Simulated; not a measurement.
# Si16O3: geometry relaxation (part 3 of 4)

Si16O3 (slab, 19 atoms in the cell); DFT PBE+D3(BJ), scalar-relativistic, plane waves, PAW, no spin polarisation; cutoff 420 eV, 2×3×1 k-mesh, Gaussian smearing of 0.05 eV. The structure derives from an entry of the Crystallography Open Database. The input holds or restrains some coordinates. It belongs to a series of runs on one base structure; here: 1 O3 a cell, tilted, over a bridge Si-Si site.

Geometry of the input (Å; fractional positions):
```
7.6672  0.0000  0.0000
0.0000  5.4215  0.0000
0.0000  0.0000  25.4334
Si 0.2500  0.0000  0.3145
Si 0.7500  0.0000  0.3145
Si 0.5000  0.2500  0.3145
Si 0.0000  0.2500  0.3145
Si 0.5000  0.5000  0.3899
Si 0.0000  0.5000  0.3899
Si 0.7500  0.7500  0.3899
Si 0.2500  0.7500  0.3899
Si 0.7500  0.0037  0.4658
Si 0.2500  0.0037  0.4658
Si 0.0000  0.2463  0.4658
Si 0.5000  0.2463  0.4658
Si 0.0000  0.5081  0.5371
Si 0.5000  0.5081  0.5371
Si 0.2500  0.7419  0.5371
Si 0.7500  0.7419  0.5371
O  0.2647  0.8513  0.6803
O  0.3802  0.8164  0.6404
O  0.3750  0.6250  0.6142
```

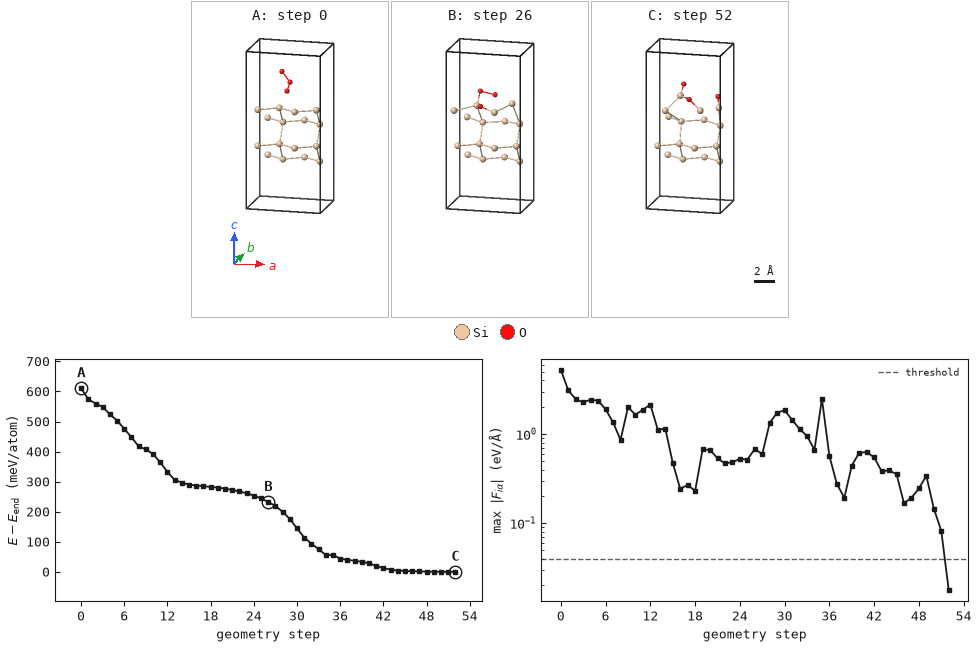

*Frames of the restrained relaxation (ball-and-stick view of the cell of the calculation, with the vacuum cut short (origin shifted), seen slightly off an axis) above the curves, on which the letters mark them (the first geometry is step 0 here and step 1 in the log).*

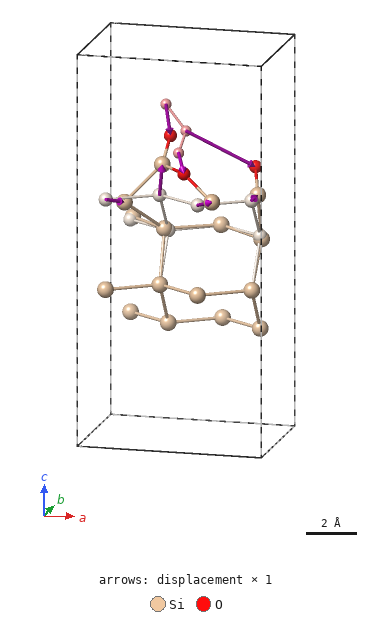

*Start (faint) and end (solid) with the displacements as pink arrows, at true length (ball-and-stick view of the cell of the calculation, with the vacuum cut short (origin shifted), seen slightly off an axis).*

The atom that moves furthest is O18 (3.39 Å). By element the largest moves are O 3.39 Å, Si 1.58 Å. The lattice vectors keep their values. Among the contacts that change: O18–O19 1.234 → 4.209 Å, Si14–O18 4.670 → 1.701 Å, O17–O18 1.360 → 3.735 Å, Si15–O17 3.693 → 1.536 Å. New near contacts form: Si10–Si13 (3.77 → 2.57 Å), Si14–O18 (4.67 → 1.70 Å), Si14–O19 (2.27 → 1.66 Å), Si15–O17 (3.69 → 1.54 Å). Near contacts open: O17–O18 (1.36 → 3.73 Å), O18–O19 (1.23 → 4.21 Å), Si10–Si15 (2.30 → 3.71 Å), Si14–Si15 (2.30 → 3.06 Å). Among the angles that change: Si9–Si12–Si14 110.4° → 84.5°, Si9–Si11–Si13 110.4° → 133.1°, Si5–Si12–Si14 106.5° → 124.5°. The energy falls by 610 meV per atom in 52 geometry steps. The largest force component left free by the constraints goes from 5.2 to 0.018 eV/Å. (Atoms are counted from 1 in the order of the input.)

```
WARN: The output density's exchange-correlation potential varies sharply where the density is thin. Do not read a vacuum level from v_tot or v_xc, or from such a field of the output density. On a cell that repeats whose density bears no net charge and no dipole along the vacuum's axis use v_es (v_loc + v_h of the components); under efield.dipole_correction with no amplitude use v_es + v_field, which holds any external_charges[].barrier, or the levels of the report's work_function block, which leave it out; under a non-zero efield.amplitude the vacuum is tilted and has no level; on a cell that repeats and bears such a dipole with no correction it is tilted too, and efield.dipole_correction with no amplitude gives each side of its ramp a level where efield: is served; in a cell that repeats whose density bears a net charge (total_charge, or a fill off its count) it is curved and has none; of a slab under crystal.periodic whose density bears no net charge use v_es, which has a level on each side, short of where the two are joined; of another it falls or rises all the way out and has none; of a slab beside external_charges read slab_vacuum_level instead, which it has where they leave it neutral. The grid or the basis barely resolves most such structure, and the values can differ between equally converged runs; as a rule a tighter scf.convergence.dr2_threshold does not remove it. Where the density itself ripples (under the LDA too) a higher basis.ecutwfc lessens it. The files hold the spikes' plane waves up to the density's cutoff. Files: v_tot_of_output_density and the like, and their columns of v_z.tsv (output.write_potential); v_xc_of_output_density and the like, and their columns of v_comp_z.tsv (output.write_potential_components). Measured: with its Gaussian average of σ = 0.25 Å subtracted twice, the exchange-correlation potential is over 0.1 eV at 273 of the grid points where the equally averaged density (valence and model cores) is under 1e-3 e/Å³, and 0.598 eV at the most among them, at an averaged density of 8.8e-4 e/Å³. The input density's (outcome.potential() and, of a run that writes arrays, v_tot and v_xc) is over 0.1 eV, so measured, at 279 points of its own thin density, 0.599 eV at the most. See output.write_potential in the manual, Limitations
SCF converged after 8 iterations
Free energy (F): -11873.021700 eV
Harris-Foulkes:  -11873.021700 eV  (|F-HF|=5.88e-9)
Internal energy: -11872.996191 eV  (E = F + TS)
E sigma→0 (E₀):  -11873.008945 eV
Entropy (-TS):   -0.025510 eV (-1.343 meV/atom)
Fermi energy:    -1.707646 eV
Dipole field:    D = -0.046847 V/Å  (p = -0.273706 e·Å, saw-weighted, corrected)
Work function:   Φ+ = 6.1083 eV   Φ− = 4.9168 eV
Levels:          The Fermi level and band energies are counted from a zero that moves with the ramp; work functions are not
--- Per-component energies (eV) ---
  E_band       = -620.536136
  E_kinetic    = 1155.602489
  E_local      = -26925.281893  (includes V_loc(G=0)·N_el)
  E_nonlocal   = 554.184027
  E_hartree    = 12878.353229
  E_xc         = -1092.794642
  E_vxc        = -1014.359704  (∫ρ·V_xc dr)
  E_paw        = -8676.064225  (= ΣΔE_a)
  E_vpaw       = -144.492872  (= ΣTr[D̂ρ^β])
  E_aug_tail   = 0.007441  (compensation charges beyond the density's cutoff)
  E_efield     = 0.006411  (sawtooth field / dipole correction)
  E_vefield    = -2.890737  (∫n·V_field dr)
  E_ewald      = 10237.180724
  E_disp       = -4.189753  (pairwise vdW)
  E_smearing   = -0.025510  (= −TS)
  E_closure    = 0.000000  (closes the sum)
  Σ components = -11873.021700   (vs F -11873.021700, Δ=0.00e0)
--- Forces (eV/Å), atoms counted from 1 ---
  atom   1  Si     0.03789920     0.71661254     0.28462705
  atom   2  Si    -0.12004933     0.72638606     0.23028111
  atom   3  Si     0.02191152    -0.54691251     0.13262483
  atom   4  Si     0.03823538    -0.80438071     0.19901848
  atom   5  Si    -0.25657514    -0.04819965     0.38011885
  atom   6  Si     0.04301350     0.21291815    -0.52734537
  atom   7  Si     0.34961774    -0.33775002    -0.47723487
  atom   8  Si    -0.10524715     0.08800426    -0.22285186
  atom   9  Si    -0.00474972    -0.00287597     0.00339307
  atom  10  Si    -0.00405921    -0.00193148     0.00038944
  atom  11  Si    -0.00568920    -0.00331645     0.00225417
  atom  12  Si    -0.00087545    -0.00005974    -0.01725729
  atom  13  Si    -0.01720746    -0.00537719     0.00511320
  atom  14  Si     0.01517931    -0.00005229     0.00203201
  atom  15  Si     0.01765697     0.00504190    -0.01689198
  atom  16  Si    -0.00019827    -0.00461632    -0.00045606
  atom  17  O     -0.00660655    -0.00308631     0.01613088
  atom  18  O      0.00688925    -0.00129061    -0.00114238
  atom  19  O     -0.00917430     0.01085102     0.00728202
  max |Σ_I F_I| component: 8.53e-5 eV/Å
--- Band table (eV) ---
  k-point 0: bands = ["-22.4727", "-21.7371", "-19.4178", "-13.1810", "-11.8630", "-11.7157", "-11.2017", "-10.9221", "-10.2803", "-10.0660", "-9.7962", "-9.2536", "-9.1362", "-8.8387", "-7.9727", "-7.7549", "-7.2507", "-7.1309", "-6.8529", "-6.8134", "-6.2462", "-6.0463", "-5.7162", "-5.2016", "-5.1345", "-4.9830", "-4.8383", "-4.6503", "-4.5059", "-4.2398", "-4.1736", "-4.0440", "-3.9666", "-3.7238", "-3.4280", "-3.2011", "-3.1175", "-2.8129", "-2.0651", "-2.0097", "-1.8910", "-1.8035", "-1.1041", "-0.6530", "-0.5152", "-0.3658", "0.0390", "0.2284", "0.5435", "0.6356", "0.8531", "1.0297", "1.1429", "1.3192", "1.3950", "1.5233", "1.7842", "2.1451", "2.4232", "2.6814"]
  k-point 1: bands = ["-22.4634", "-21.7409", "-19.4223", "-12.7319", "-11.8779", "-11.6464", "-11.2738", "-10.9486", "-10.7717", "-10.5557", "-9.6825", "-9.4016", "-9.0517", "-8.3195", "-8.2350", "-7.9308", "-7.6713", "-7.4574", "-7.0673", "-6.6331", "-6.4073", "-6.1019", "-5.8825", "-5.4165", "-4.9154", "-4.7459", "-4.6858", "-4.4299", "-4.2433", "-4.0194", "-3.9705", "-3.8145", "-3.6386", "-3.4657", "-3.3120", "-3.2236", "-2.8427", "-2.6782", "-2.5889", "-1.9387", "-1.7297", "-1.6824", "-1.3585", "-0.6905", "-0.2813", "-0.0976", "0.3092", "0.5204", "0.6989", "0.8912", "1.0858", "1.1582", "1.2701", "1.5210", "1.7385", "1.8943", "2.1032", "2.2724", "2.3854", "2.7004"]
  k-point 2: bands = ["-22.4724", "-21.7376", "-19.4177", "-12.7612", "-12.5246", "-11.6633", "-11.4403", "-11.0753", "-10.2232", "-9.5463", "-9.4803", "-9.2946", "-9.1933", "-8.8152", "-8.1571", "-7.5946", "-7.4931", "-6.9315", "-6.6098", "-6.3469", "-6.2707", "-5.7792", "-5.5485", "-5.3949", "-5.1582", "-5.0539", "-4.9398", "-4.6561", "-4.6218", "-4.4859", "-4.3639", "-4.2570", "-4.1437", "-3.9282", "-3.6482", "-3.3923", "-3.1703", "-3.1427", "-2.9823", "-2.1994", "-2.1861", "-1.2187", "-1.0782", "-0.9412", "-0.4688", "0.0826", "0.2892", "0.5153", "0.6113", "1.0277", "1.4066", "1.5038", "1.6737", "1.8368", "1.9302", "2.0018", "2.1375", "2.3170", "2.5924", "2.7329"]
  k-point 3: bands = ["-22.4633", "-21.7409", "-19.4224", "-12.3601", "-12.1225", "-11.8504", "-11.2531", "-10.9158", "-10.8200", "-10.6482", "-10.1901", "-9.8476", "-8.4107", "-7.9954", "-7.7231", "-7.6304", "-7.5174", "-7.0805", "-6.7461", "-6.3311", "-6.2324", "-6.0907", "-5.9500", "-5.6591", "-5.2535", "-5.0946", "-5.0115", "-4.8663", "-4.6329", "-4.4228", "-4.1095", "-3.9075", "-3.7952", "-3.6522", "-3.5601", "-3.2821", "-3.1796", "-3.0055", "-2.6916", "-1.7822", "-1.7120", "-1.5742", "-1.4935", "-0.4118", "-0.3050", "0.1741", "0.4346", "0.7798", "0.9582", "1.1992", "1.4086", "1.5675", "1.6757", "1.9789", "2.0228", "2.1245", "2.4502", "2.7105", "2.9105", "3.0543"]
--- Relaxed structure (53 steps of the walk, 53 accepted, 0 SCFs on fresh bases) ---
  F+E_penalty+E_count = -11873.02170022 eV   max|allowed force component| = 1.766e-2 eV/Å
  atoms:
    - { symbol: Si, position: [0.24999999999999997, 0.0, 0.3145471269] }
    - { symbol: Si, position: [0.7499999999999999, 0.0, 0.3145471269] }
    - { symbol: Si, position: [0.49999999999999994, 0.25000000000000006, 0.3145471269] }
    - { symbol: Si, position: [0.0, 0.25000000000000006, 0.3145471269] }
    - { symbol: Si, position: [0.49999999999999994, 0.5000000000000001, 0.3899124978] }
    - { symbol: Si, position: [0.0, 0.5000000000000001, 0.3899124978] }
    - { symbol: Si, position: [0.7499999999999999, 0.7500000000000001, 0.3899124978] }
    - { symbol: Si, position: [0.24999999999999997, 0.7500000000000001, 0.3899124978] }
    - { symbol: Si, position: [0.7544141688476258, 0.018238807362727705, 0.46014288118812047] }
    - { symbol: Si, position: [0.23249197984123116, -0.01705528513172372, 0.46923001445125107] }
    - { symbol: Si, position: [0.006660244557059401, 0.28221082068104986, 0.46848723163796524] }
    - { symbol: Si, position: [0.4944405381295042, 0.2372948024944624, 0.4671618083501443] }
    - { symbol: Si, position: [0.07392059699206183, 0.6611412080871584, 0.5261899544099926] }
    - { symbol: Si, position: [0.6044893342017554, 0.35464445412293955, 0.5520803555291717] }
    - { symbol: Si, position: [0.284836073696483, 0.632061904889029, 0.5935009364295444] }
    - { symbol: Si, position: [0.7695201573081221, 0.8220855475434357, 0.5425350287221193] }
    - { symbol: O, position: [0.2872812199586536, 0.8623547936583156, 0.6286454283965945] }
    - { symbol: O, position: [0.7075814756737449, 1.095615719051336, 0.5735445506709355] }
    - { symbol: O, position: [0.440010696920298, 0.4231102007374438, 0.5918374599928934] }
```

**Trajectory as extended XYZ (Å, eV, eV/Å), 11 of the 53 frames kept, from step=1 to step=53**
```
19
Lattice="7.6672 0.0000 0.0000 0.0000 5.4215 0.0000 0.0000 0.0000 25.4334" Properties=species:S:1:pos:R:3:forces:R:3 step=1 energy=-11861.42568
Si    1.9168    0.0000    8.0000    0.0402   0.3975   0.2589
Si    5.7504    0.0000    8.0000   -0.0057   0.3899   0.2444
Si    3.8336    1.3554    8.0000   -0.0659  -0.3784   0.1935
Si    0.0000    1.3554    8.0000    0.0266  -0.4092   0.1303
Si    3.8336    2.7108    9.9168   -0.0199   0.0885  -0.1140
Si    0.0000    2.7108    9.9168   -0.0267   0.0274  -0.0671
Si    5.7504    4.0661    9.9168    0.0563  -0.0824  -0.2034
Si    1.9168    4.0661    9.9168    0.0085  -0.1326  -0.1987
Si    5.7504    0.0199   11.8464   -0.0593  -0.0185  -0.0477
Si    1.9168    0.0199   11.8464    0.0034   0.1795  -0.0985
Si    0.0000    1.3355   11.8464    0.0300   0.0545  -0.0801
Si    3.8336    1.3355   11.8464    0.1611  -0.2294  -0.2827
Si    0.0000    2.7545   13.6600   -0.1408   0.0599   0.0545
Si    3.8336    2.7545   13.6600    0.3471   0.0771  -0.5338
Si    1.9168    4.0224   13.6600   -0.3889  -0.5784  -0.5499
Si    5.7504    4.0224   13.6600    0.1230  -0.0493   0.0404
O     2.0295    4.6152   17.3030    0.3767  -0.8088  -1.3038
O     2.9147    4.4259   16.2879    1.1540   5.2434   4.5317
O     2.8752    3.3885   15.6200   -1.6184  -3.8267  -1.9729
19
Lattice="7.6672 0.0000 0.0000 0.0000 5.4215 0.0000 0.0000 0.0000 25.4334" Properties=species:S:1:pos:R:3:forces:R:3 step=6 energy=-11863.46142
Si    1.9168    0.0000    8.0000    0.0357   0.5588   0.3268
Si    5.7504    0.0000    8.0000    0.0308   0.4904   0.2048
Si    3.8336    1.3554    8.0000   -0.0209  -0.5445   0.1458
Si    0.0000    1.3554    8.0000   -0.0332  -0.4987   0.0845
Si    3.8336    2.7108    9.9168   -0.0073  -0.0287  -0.0205
Si    0.0000    2.7108    9.9168   -0.0430   0.0808  -0.2449
Si    5.7504    4.0661    9.9168    0.1121  -0.2040  -0.2924
Si    1.9168    4.0661    9.9168   -0.0152   0.0144   0.1021
Si    5.8287   -0.0533   11.8529    0.0341  -0.0127  -0.0158
Si    1.9024    0.0094   11.8954    0.0779   0.0410  -0.0199
Si    0.0146    1.3834   11.8446   -0.0160  -0.0023   0.0243
Si    3.8878    1.2178   11.7847   -0.0438   0.1453   0.1392
Si   -0.0920    2.6541   13.7841   -0.1190   0.0389  -0.1712
Si    3.9128    2.9726   13.3399    0.1205   0.0929  -0.1804
Si    1.8562    3.9232   13.7284   -1.3155   0.0836  -1.6005
Si    5.8298    4.1839   13.8626   -0.2464   0.0026   0.2241
O     1.8463    4.9816   16.8365    2.0450  -0.9832  -0.4132
O     2.9275    4.3268   16.5126   -2.3653   2.1351   2.0558
O     2.6834    3.5627   15.0887    1.7685  -1.4094  -0.3483
19
Lattice="7.6672 0.0000 0.0000 0.0000 5.4215 0.0000 0.0000 0.0000 25.4334" Properties=species:S:1:pos:R:3:forces:R:3 step=11 energy=-11865.57671
Si    1.9168    0.0000    8.0000    0.1080   0.4933   0.3552
Si    5.7504    0.0000    8.0000   -0.0339   0.4346   0.2002
Si    3.8336    1.3554    8.0000   -0.0423  -0.5446   0.1530
Si    0.0000    1.3554    8.0000   -0.0259  -0.3843   0.0385
Si    3.8336    2.7108    9.9168    0.0962   0.0134  -0.2746
Si    0.0000    2.7108    9.9168   -0.0247   0.2002  -0.1145
Si    5.7504    4.0661    9.9168   -0.1676  -0.2044  -0.3094
Si    1.9168    4.0661    9.9168    0.1588   0.0900  -0.0523
Si    5.7755   -0.1046   11.8833   -0.0207  -0.0149   0.0412
Si    2.0213    0.0690   11.8609    0.1142   0.0279  -0.0813
Si   -0.0134    1.2620   11.7665    0.0415  -0.0348   0.0697
Si    3.9509    1.4082   11.8904    0.0143  -0.0509  -0.1938
Si   -0.2623    2.7786   13.4698   -0.0040  -0.0283  -0.0807
Si    4.1611    3.1409   13.4527    0.2401  -0.2670   0.3279
Si    1.6996    3.9378   13.5271   -0.9253   0.6627   0.9148
Si    5.9235    4.4725   14.1059   -0.1220   0.0860   0.1386
O     1.6496    5.1396   16.0449    1.3252  -1.3223   0.8498
O     2.4838    4.4461   16.7519   -1.6497   1.3759  -1.5279
O     2.8473    3.2721   14.5006    0.9176  -0.5322  -0.4551
```

Cost: the PBE+D3(BJ) relaxation behind this (19 atoms in its input) took 15 min on 2 threads of AMD EPYC 7R43 (Zen 3), with a peak memory of 1.2 GiB. Command: `dft run input.yaml --threads 2 --pin off --max-ram 5120MiB --backend cpu --events-out ev --progress --plain --runs-dir out`. The host was shared, so the time is rough. The program was a development build.
